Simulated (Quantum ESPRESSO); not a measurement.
Relaxation of cell and atoms, with input and output: Sn

System: Sn (Immm, 1 atom in the cell).
Method: Kohn-Sham DFT of a periodic cell, PBEsol with rVV10, GBRV 1.5 PBEsol, no spin polarisation (Quantum ESPRESSO 7.5).

The structure derives from a Materials Project entry.

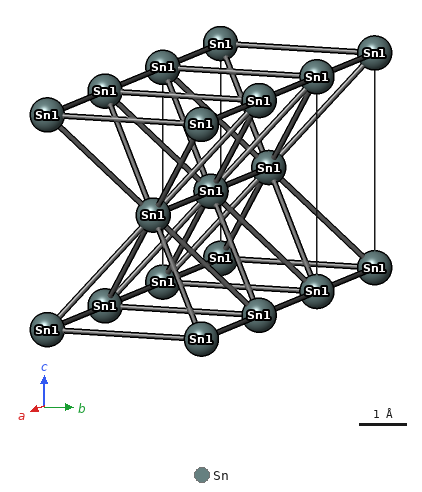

The input geometry (ball-and-stick view of the cell 2 times as large as that of the calculation, set on its symmetry axes, repeated 3 × 1 × 1, seen slightly off an axis; atoms are numbered from 1 in the order of the input). An atom can appear more than once, as a periodic image.

## Input file
```
&CONTROL
  calculation = 'vc-relax'
  prefix = 'pwscf'
  outdir = './tmp'
  pseudo_dir = './pseudo'
  tprnfor = .true.
  tstress = .true.
  disk_io = 'low'
  nstep = 40
  forc_conv_thr = 0.0004
  etot_conv_thr = 1d-05
/
&SYSTEM
  ibrav = 0
  nat = 1
  ntyp = 1
  ecutwfc = 68
  ecutrho = 544
  nbnd = 13
  input_dft = 'sla+pw+psx+psc+vv10'
  occupations = 'smearing'
  smearing = 'fd'
  degauss = 0.00367493
/
&ELECTRONS
  conv_thr = 2d-10
  electron_maxstep = 120
  mixing_beta = 0.5
/
&IONS
  ion_dynamics = 'bfgs'
/
&CELL
  cell_dynamics = 'bfgs'
  press = 0
  press_conv_thr = 0.3
/
ATOMIC_SPECIES
Sn   118.7100 sn_pbesol_v1.4.uspp.F.UPF
CELL_PARAMETERS bohr
  -3.2626858535    3.3552975514    4.4188259657
   3.2626858535   -3.3552975514    4.4188259657
   3.2626858535    3.3552975514   -4.4188259657
ATOMIC_POSITIONS bohr
Sn     0.0000000000    0.0000000000    0.0000000000
K_POINTS automatic
11 11 11 0 0 0
```

Launched with:
```bash
OMP_NUM_THREADS=1 mpirun -n 2 pw.x -nk 2 -in pw.in > pw.out
```

## Output
```
This program is part of the open-source Quantum ESPRESSO suite
     for quantum simulation of materials; please cite
         "P. Giannozzi et al., J. Phys.:Condens. Matter 21 395502 (2009);
         "P. Giannozzi et al., J. Phys.:Condens. Matter 29 465901 (2017);
         "P. Giannozzi et al., J. Chem. Phys. 152 154105 (2020);
          URL
     in publications or presentations arising from this work. More details at

     IMPORTANT: XC functional enforced from input :
     Exchange-correlation= SLA+PW+PSX+PSC+VV10
                           (   1   4  10   8  26   0   0)
     Any further DFT definition will be discarded
     Please, verify this is what you really want

     Message from routine setup:
     using ibrav=0 with symmetry is DISCOURAGED, use correct ibrav instead

     K-points division:     npool     =       2
     Subspace diagonalization in iterative solution of the eigenvalue problem:
     a serial algorithm will be used

     G-vector sticks info
     --------------------
     sticks:   dense  smooth     PW     G-vecs:    dense   smooth      PW
     Sum        1783     891    281                41429    14679    2621

     Using Slab Decomposition

     bravais-lattice index     =            0
     lattice parameter (alat)  =       6.4365  a.u.
     unit-cell volume          =     193.4965 (a.u.)^3
     number of atoms/cell      =            1
     number of atomic types    =            1
     number of electrons       =        14.00
     number of Kohn-Sham states=           13
     kinetic-energy cutoff     =      68.0000  Ry
     charge density cutoff     =     544.0000  Ry
     scf convergence threshold =      2.0E-10
     mixing beta               =       0.5000
     number of iterations used =            8  plain     mixing
     energy convergence thresh.=      1.0E-05
     force convergence thresh. =      4.0E-04
     press convergence thresh. =      3.0E-01
     Exchange-correlation= SLA+PW+PSX+PSC+VV10
                           (   1   4  10   8  26   0   0)
     nstep                     =           40

     celldm(1)=   6.436549  celldm(2)=   0.000000  celldm(3)=   0.000000
     celldm(4)=   0.000000  celldm(5)=   0.000000  celldm(6)=   0.000000

     crystal axes: (cart. coord. in units of alat)
               a(1) = (  -0.506900   0.521288   0.686521 )
               a(2) = (   0.506900  -0.521288   0.686521 )
               a(3) = (   0.506900   0.521288  -0.686521 )

     reciprocal axes: (cart. coord. in units 2 pi/alat)
               b(1) = ( -0.000000  0.959162  0.728310 )
               b(2) = (  0.986388  0.000000  0.728310 )
               b(3) = (  0.986388  0.959162  0.000000 )

     PseudoPot. # 1 for Sn read from file:
     sn_pbesol_v1.4.uspp.F.UPF
     Pseudo is Ultrasoft + core correction, Zval = 14.0
     Generated by new atomic code, or converted to UPF format
     Using radial grid of  891 points,  6 beta functions with:
                l(1) =   0
                l(2) =   0
                l(3) =   1
                l(4) =   1
                l(5) =   2
                l(6) =   2
     Q(r) pseudized with  8 coefficients,  rinner =    1.350   1.350   1.350
                                                       1.350   1.350

     atomic species   valence    mass     pseudopotential
     Sn               14.00   118.71000     Sn( 1.00)

      8 Sym. Ops., with inversion, found

   Cartesian axes

     site n.     atom                  positions (alat units)
         1        Sn     tau(   1) = (   0.0000000   0.0000000   0.0000000  )

     number of k points=   216  Fermi-Dirac smearing, width (Ry)=  0.0037

     Number of k-points >= 100: set verbosity='high' to print them.

     Dense  grid:    41429 G-vectors     FFT dimensions: (  48,  48,  48)

     Smooth grid:    14679 G-vectors     FFT dimensions: (  36,  36,  36)

     Initial potential from superposition of free atoms

     starting charge      13.0000, renormalised to      14.0000

Carrying out rVV10 run using the following parameters:
Nqs =      20    Nr_points =    1024   r_max =   100.000
b_value =  6.30000    beta =  0.00901
     q_mesh =  0.00010000  0.00030000  0.00058939  0.00100810
               0.00161396  0.00249058  0.00375900  0.00559430
               0.00824984  0.01209221  0.01765183  0.02569619
               0.03733578  0.05417739  0.07854596  0.11380545
               0.16482331  0.23864234  0.34545298  0.50000000

Gradients computed in Reciprocal space

     Starting wfcs are    9 randomized atomic wfcs +    4 random wfcs

     Self-consistent Calculation

     iteration #  1     ecut=    68.00 Ry     beta= 0.50
     Davidson diagonalization with overlap
     ethr =  1.00E-02,  avg # of iterations =  7.1

     total energy              =    -158.49734953 Ry
     estimated scf accuracy    <       1.20441221 Ry

     iteration #  2     ecut=    68.00 Ry     beta= 0.50
     Davidson diagonalization with overlap
     ethr =  8.60E-03,  avg # of iterations =  2.0

     total energy              =    -158.78036165 Ry
     estimated scf accuracy    <       0.01199065 Ry

     iteration #  3     ecut=    68.00 Ry     beta= 0.50
     Davidson diagonalization with overlap
     ethr =  8.56E-05,  avg # of iterations =  5.1

     total energy              =    -158.78157686 Ry
     estimated scf accuracy    <       0.00297484 Ry

     iteration #  4     ecut=    68.00 Ry     beta= 0.50
     Davidson diagonalization with overlap
     ethr =  2.12E-05,  avg # of iterations =  2.7

     total energy              =    -158.78197478 Ry
     estimated scf accuracy    <       0.00032086 Ry

     iteration #  5     ecut=    68.00 Ry     beta= 0.50
     Davidson diagonalization with overlap
     ethr =  2.29E-06,  avg # of iterations =  4.0

     total energy              =    -158.78209399 Ry
     estimated scf accuracy    <       0.00003035 Ry

     iteration #  6     ecut=    68.00 Ry     beta= 0.50
     Davidson diagonalization with overlap
     ethr =  2.17E-07,  avg # of iterations =  1.3

     total energy              =    -158.78208904 Ry
     estimated scf accuracy    <       0.00000894 Ry

     iteration #  7     ecut=    68.00 Ry     beta= 0.50
     Davidson diagonalization with overlap
     ethr =  6.39E-08,  avg # of iterations =  2.1

     total energy              =    -158.78209187 Ry
     estimated scf accuracy    <       0.00000011 Ry

     iteration #  8     ecut=    68.00 Ry     beta= 0.50
     Davidson diagonalization with overlap
     ethr =  7.66E-10,  avg # of iterations =  2.7

     total energy              =    -158.78209191 Ry
     estimated scf accuracy    <          4.3E-10 Ry

     iteration #  9     ecut=    68.00 Ry     beta= 0.50
     Davidson diagonalization with overlap
     ethr =  3.05E-12,  avg # of iterations =  5.7

     total energy              =    -158.78209191 Ry
     estimated scf accuracy    <          2.0E-09 Ry

     iteration # 10     ecut=    68.00 Ry     beta= 0.50
     Davidson diagonalization with overlap
     ethr =  3.05E-12,  avg # of iterations =  3.0

     End of self-consistent calculation

     Number of k-points >= 100: set verbosity='high' to print the bands.

     the Fermi energy is     9.9243 ev

!    total energy              =    -158.78209191 Ry
     estimated scf accuracy    <          7.5E-11 Ry
     smearing contrib. (-TS)   =      -0.00026050 Ry
     internal energy E=F+TS    =    -158.78183142 Ry

     The total energy is F=E-TS. E is the sum of the following terms:
     one-electron contribution =     -56.58242396 Ry
     hartree contribution      =      38.03188079 Ry
     xc contribution           =     -42.36646640 Ry
     ewald contribution        =     -97.86482185 Ry

     convergence has been achieved in  10 iterations

     Forces acting on atoms (cartesian axes, Ry/au):

     atom    1 type  1   force =     0.00000000    0.00000000    0.00000000

     Total force =     0.000000     Total SCF correction =     0.000000

     Computing stress (Cartesian axis) and pressure

          total   stress  (Ry/bohr**3)                   (kbar)     P=      -57.35
  -0.00034648  -0.00000000   0.00000000          -50.97       -0.00        0.00
   0.00000000  -0.00045739   0.00000000            0.00      -67.28        0.00
   0.00000000   0.00000000  -0.00036571            0.00        0.00      -53.80

     BFGS Geometry Optimization
     Energy error            =      2.3E-03 Ry
     Gradient error          =      0.0E+00 Ry/Bohr
     Cell gradient error     =      6.7E+01 kbar

     number of scf cycles    =   1
     number of bfgs steps    =   0

     enthalpy           new  =    -158.7820919117 Ry

     new trust radius        =       0.0318122814 bohr
     new conv_thr            =       0.0000000002 Ry

     new unit-cell volume =    187.89334 a.u.^3 (    27.84292 Ang^3 )
     density =      7.07981 g/cm^3

CELL_PARAMETERS (bohr)
  -3.234424844   3.316930426   4.378425558
   3.234424844  -3.316930426   4.378425558
   3.234424844   3.316930426  -4.378425558

ATOMIC_POSITIONS (bohr)
Sn               0.0000000000        0.0000000000        0.0000000000

     NEW-OLD atomic charge density approx. for the potential
     New effective cutoffs (rho, wfc):  555.05   69.57

     Self-consistent Calculation

[... 74 further cycles ...]
     iteration #  2     ecut=    68.00 Ry     beta= 0.50
     Davidson diagonalization with overlap
     ethr =  8.45E-03,  avg # of iterations =  2.0

     total energy              =    -158.78416762 Ry
     estimated scf accuracy    <       0.01077878 Ry

     iteration #  3     ecut=    68.00 Ry     beta= 0.50
     Davidson diagonalization with overlap
     ethr =  7.70E-05,  avg # of iterations =  4.9

     total energy              =    -158.78608183 Ry
     estimated scf accuracy    <       0.00313888 Ry

     iteration #  4     ecut=    68.00 Ry     beta= 0.50
     Davidson diagonalization with overlap
     ethr =  2.24E-05,  avg # of iterations =  2.5

     total energy              =    -158.78655494 Ry
     estimated scf accuracy    <       0.00054427 Ry

     iteration #  5     ecut=    68.00 Ry     beta= 0.50
     Davidson diagonalization with overlap
     c_bands:  1 eigenvalues not converged
     ethr =  3.89E-06,  avg # of iterations =  3.3

     total energy              =    -158.78663725 Ry
     estimated scf accuracy    <       0.00001267 Ry

     iteration #  6     ecut=    68.00 Ry     beta= 0.50
     Davidson diagonalization with overlap
     c_bands:  1 eigenvalues not converged
     ethr =  9.05E-08,  avg # of iterations =  3.7

     total energy              =    -158.78664490 Ry
     estimated scf accuracy    <       0.00001271 Ry

     iteration #  7     ecut=    68.00 Ry     beta= 0.50
     Davidson diagonalization with overlap
     ethr =  9.05E-08,  avg # of iterations =  2.0

     total energy              =    -158.78664807 Ry
     estimated scf accuracy    <          6.1E-09 Ry

     iteration #  8     ecut=    68.00 Ry     beta= 0.50
     Davidson diagonalization with overlap
     ethr =  4.37E-11,  avg # of iterations =  4.9

     total energy              =    -158.78664809 Ry
     estimated scf accuracy    <          2.6E-09 Ry

     iteration #  9     ecut=    68.00 Ry     beta= 0.50
     Davidson diagonalization with overlap
     ethr =  1.87E-11,  avg # of iterations =  1.2

     total energy              =    -158.78664809 Ry
     estimated scf accuracy    <          9.4E-10 Ry

     iteration # 10     ecut=    68.00 Ry     beta= 0.50
     Davidson diagonalization with overlap
     ethr =  6.68E-12,  avg # of iterations =  1.8

     total energy              =    -158.78664809 Ry
     estimated scf accuracy    <          1.6E-10 Ry

     iteration # 11     ecut=    68.00 Ry     beta= 0.50
     Davidson diagonalization with overlap
     ethr =  1.13E-12,  avg # of iterations =  2.2

     End of self-consistent calculation

     Number of k-points >= 100: set verbosity='high' to print the bands.

     the Fermi energy is    11.7539 ev

!    total energy              =    -158.78664809 Ry
     estimated scf accuracy    <          1.3E-12 Ry
     smearing contrib. (-TS)   =      -0.00037502 Ry
     internal energy E=F+TS    =    -158.78627307 Ry

     The total energy is F=E-TS. E is the sum of the following terms:
     one-electron contribution =     -50.05469761 Ry
     hartree contribution      =      35.71823401 Ry
     xc contribution           =     -42.44410989 Ry
     ewald contribution        =    -102.00569958 Ry

     convergence has been achieved in  11 iterations

     Forces acting on atoms (cartesian axes, Ry/au):

     atom    1 type  1   force =     0.00000000    0.00000000    0.00000000

     Total force =     0.000000     Total SCF correction =     0.000000

     Computing stress (Cartesian axis) and pressure

          total   stress  (Ry/bohr**3)                   (kbar)     P=        3.19
   0.00002007  -0.00000000  -0.00000000            2.95       -0.00       -0.00
   0.00000000   0.00002238  -0.00000000            0.00        3.29       -0.00
  -0.00000000  -0.00000000   0.00002265           -0.00       -0.00        3.33

=------------------------------------------------------------------------------=
   JOB DONE.
=------------------------------------------------------------------------------=
```

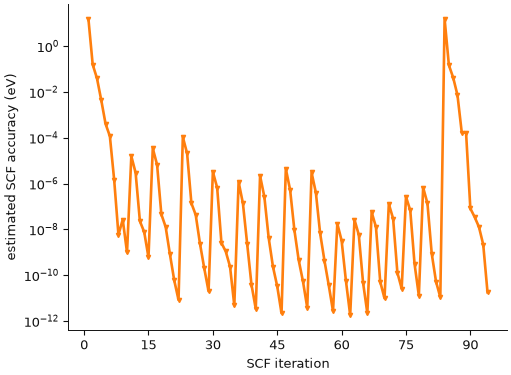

Convergence of the self-consistent field: estimated SCF accuracy against the iteration. The field takes 94 iterations in all.

## Summary

| quantity | value |
| --- | --- |
| outcome | converged |
| space group (tolerance 0.01 Å) | Immm (71) → I4/mmm (139) |
| electrons treated | 14 |
| free energy | −2160.4024 eV |
| Fermi energy | 11.754 eV |
| gap on the k-point mesh | none (metallic) |
| pressure | 0.32 GPa |
| final volume | 25.33 Å³ |
| largest force (length of the vector) at the end | under 0.001 eV/Å |
| final cell | a = 3.275 Å, b = 3.275 Å, c = 3.275 Å, α = 118.63°, β = 118.65°, γ = 92.37° |
| hardware | 2 threads of Arm Neoverse V2, 24 GiB of memory available, shared host |
| wall time | 8.3 min (CPU time 16 min) |
| peak memory | 0.36 GiB |

Further notes kept with the run: rVV10 parameter b fitted to another functional. Points of doubt noted for this run: rvv10 parameter b fitted to another functional.
